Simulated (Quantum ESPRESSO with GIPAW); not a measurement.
# Solid-state NMR of Cs2NaScF6 by GIPAW, part 2 of 2

Wanted: NMR shieldings for each site of Cs2NaScF6.

Quantum ESPRESSO with GIPAW; PBEsol.

So far. Step 3 (Magnetic response): Cs, Sc and Na sit on cubic site symmetry, where the tensor must be isotropic. An axis of order three or more runs through F, so two principal values coincide and the skew is ±1. In this run the largest span is that of F (site symmetry 4mm), with principal values 82.5, 82.5 and 279.3 ppm.

**4. NMR parameters by site (continued)**

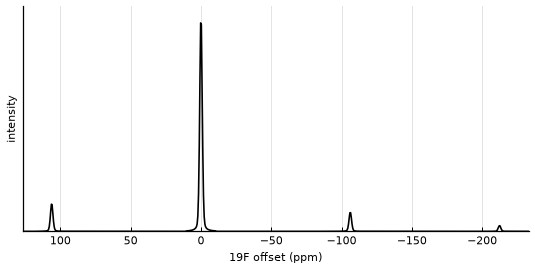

Simulated spectrum: 19F MAS at 60 kHz, 14.1 T (565.1 MHz), lines broadened by 2 ppm; the axis counts ppm from the isotropic position of F, as −Δσ; rigid lattice, with dipolar and J couplings left out. Lines over 1.5 % of the strongest (ppm: area): 106.2: 0.13, 0.0: 1.00, -106.2: 0.09, -212.4: 0.03. Spinning sidebands lie 106.2 ppm apart.

**5. Other settings and structures**

Each row names what was changed: another mesh tests the sampling of the zone; another functional shows how far the paramagnetic term hangs on the exchange-correlation form.

Changes of σ_iso (ppm) against the run above (PBEsol, cutoffs 75 and 450 Ry, mesh 3×3×3, 41 min). Times are CPU times of pw.x and gipaw.x together, on 4 MPI ranks of Arm Neoverse V1, shared host; on a shared host they are rough.

| run | CPU time | f-sum miss | Cs | Sc | Na | F |
| --- | --- | --- | --- | --- | --- | --- |
| mesh 4×4×4 | 80 min | 0.0032 | +1.4 | +0.0 | +0.0 | +0.3 |
| Wu-Cohen | 44 min | 0.0080 | +9.1 | -2.3 | +2.0 | +0.6 |

The largest move is +9.1 ppm, on Cs, from Wu-Cohen.

**6. What goes wrong with a poor setting**

For contrast, the same job on a spoilt input.

File scf.in:

```
&control
  calculation = 'scf'
  prefix = 'x'
  outdir = './tmp/'
  pseudo_dir = './'
/
&system
  ibrav = 0
  nat = 10
  ntyp = 4
  ecutwfc = 75
  ecutrho = 450
  nbnd = 40
/
&electrons
  conv_thr = 1.0d-10
  mixing_beta = 0.7
  electron_maxstep = 100
/
ATOMIC_SPECIES
  Cs 132.905 Cs.pbesol-spnd-kjpaw_psl.1.0.0-gipaw.UPF
  Sc 44.956 Sc.pbesol-spn-kjpaw_psl.1.0.0-gipaw.UPF
  Na 22.990 Na.pbesol-spn-kjpaw_psl.1.0.0-gipaw.UPF
  F 18.998 F.pbesol-n-kjpaw_psl.1.0.0-gipaw.UPF
CELL_PARAMETERS angstrom
  0.00000000 4.49644800 4.49644800
  4.49644800 0.00000000 4.49644800
  4.49644800 4.49644800 0.00000000
ATOMIC_POSITIONS crystal
  Cs 0.25000000 0.25000000 0.25000000
  Cs 0.75000000 0.75000000 0.75000000
  Sc 0.00000000 0.00000000 -0.00000000
  Na 0.50000000 0.50000000 0.50000000
  F 0.77353491 0.77353491 0.22646509
  F 0.77353491 0.22646509 0.77353491
  F 0.22646509 0.77353491 0.22646509
  F 0.22646509 0.77353491 0.77353491
  F 0.22646509 0.22646509 0.77353491
  F 0.77353491 0.22646509 0.22646509
K_POINTS automatic
  1 1 1 0 0 0
```

Run with:

```
> mpirun -np 4 pw.x -in scf.in > scf.out
```

This SCF reached its threshold; then the response:

File nmr.in:

```
&inputgipaw
  job = 'nmr'
  prefix = 'x'
  tmp_dir = './tmp/'
  restart_mode = 'from_scratch'
  verbosity = 'low'
  q_gipaw = 0.01
  spline_ps = .true.
  conv_threshold = 1.0d-11
  use_nmr_macroscopic_shape = .false.
  pawproj(1) = .true.
  pawproj(2) = .true.
  pawproj(3) = .true.
  pawproj(4) = .true.
/
```

Run with:

```
> mpirun -np 4 gipaw.x -in nmr.in > nmr.out
```

Output:

```text
[banner, memory and clock lines left out]
[a note of our patched build left out]

     Parallelizing q-star over 1 images

     IMPORTANT: XC functional enforced from input :
     Exchange-correlation= PBESOL
                           (   1   4  10   8   0   0   0)
     Any further DFT definition will be discarded
     Please, verify this is what you really want

     Check: negative core charge=   -0.000002
[...]
projs nearly linearly dependent: l=0  n1,n2= 1, 2  s=  0.99599683
[...]
alpha_pv=     95.2700 eV

     spline_ps is .false., expect some extrapolation errors

     q-space interpolation up to    90.00 Rydberg

     GIPAW job: nmr
     NMR macroscopic correction: no
[...]
Computing the magnetic susceptibility     isolve=0    ethr=  0.1000E-10
     Starting from scratch
     k-point #    1 of     1      pool #  1    cpu time:       2.3

     End of magnetic susceptibility calculation

     f-sum rule (1st term):
           -79.5997         -0.0000         -0.0000
            -0.0000        -79.5997         -0.0000
[...]
Cs      1    anisotropy:      0.00    eta:    0.0000
[...]
Atom  2  Cs  pos: (  1.060660  1.060660  1.060660)  Total sigma:        4847.93
[...]
Atom  3  Sc  pos: (  0.000000  0.000000  0.000000)  Total sigma:         526.06
[...]
Sc      3    anisotropy:      0.00    eta:    0.0000
[...]
Atom  4  Na  pos: (  0.707107  0.707107  0.707107)  Total sigma:         567.04
[...]
Na      4    anisotropy:     -0.00    eta:    0.0000
[...]
Atom  5  F   pos: (  0.707107  0.707107  1.093944)  Total sigma:        -123.39
[...]
F       5    anisotropy:    -20.80    eta:    0.0000
[...]
Atom  6  F   pos: (  0.707107  1.093944  0.707107)  Total sigma:        -123.39
[...]
Atom  7  F   pos: (  0.707107  0.320270  0.707107)  Total sigma:        -123.39
[...]
Atom  8  F   pos: (  1.093944  0.707107  0.707107)  Total sigma:        -123.39
[...]
Atom  9  F   pos: (  0.707107  0.707107  0.320270)  Total sigma:        -123.39
[...]
Atom 10  F   pos: (  0.320270  0.707107  0.707107)  Total sigma:        -123.39
[...]
```

The job ended after 2.3 min (4 MPI ranks of Arm Neoverse V1, shared host; peak memory 0.89 GiB; 9 min of CPU time).

The run ends without an error, but the fault (Gamma alone for a small cell) moves σ_iso of Cs by -679.6 ppm (both without the shape term); the f-sum rule is missed by 5.8 electrons. Its numbers are not to be used. The induced current is an integral over the zone, which one k-point of a small cell samples far too coarsely.

**7. Results**

```json
{"19F shielding without shape term": "148.1 ppm", "23Na shielding without shape term": "565.3 ppm", "45Sc shielding without shape term": "743 ppm", "133Cs shielding without shape term": "5528 ppm"}
```

**Reading.** 19F has one site (bound to ScNaCs4), with isotropic shielding 148.1 ppm (shape term left out). A shift needs a reference, δ = σ_ref − σ, fixed on measured compounds; for 19F of this kind at this level too few were at hand, or they scattered too widely about a line, so none is given. Going to mesh 4×4×4 changes no isotropic shielding by more than 1.4 ppm, a first measure of the error left in that respect. A higher cutoff was not carried through on these files. The largest change with the functional is 9.1 ppm in absolute shielding; part of that drops out once each functional has its own reference line. Spin-orbit coupling is missing, which matters for Cs. Semilocal functionals place the empty 3d states of Sc too low, which is known to deshield neighbouring F too much. The scalar-relativistic files are used with non-relativistic response operators, which weighs most on the heavy atoms' own shieldings. This build of gipaw.x prints that it is not audited and that its numbers are no references by themselves. It also reports spline_ps as false although the input sets it; why was not traced.

[Banner, clock, file and message-heading lines were taken out of the pw.x and gipaw.x logs.]

[Logs are printed without paths, hosts, clocks, repeated set-up lines and the standing remarks that a program may print on its own settings, such as how far it seeks lower states.]

[Hosts, paths, dates, database ids (printed as entryN), source tags and the programs' standing remarks are cut or masked in the printed files.]

[Where no reference line passes its bar on scatter, no shift is given, so a measured shift of this compound may stand uncompared.]

[This study's Quantum ESPRESSO runs used a patched development version (8.0dev).]
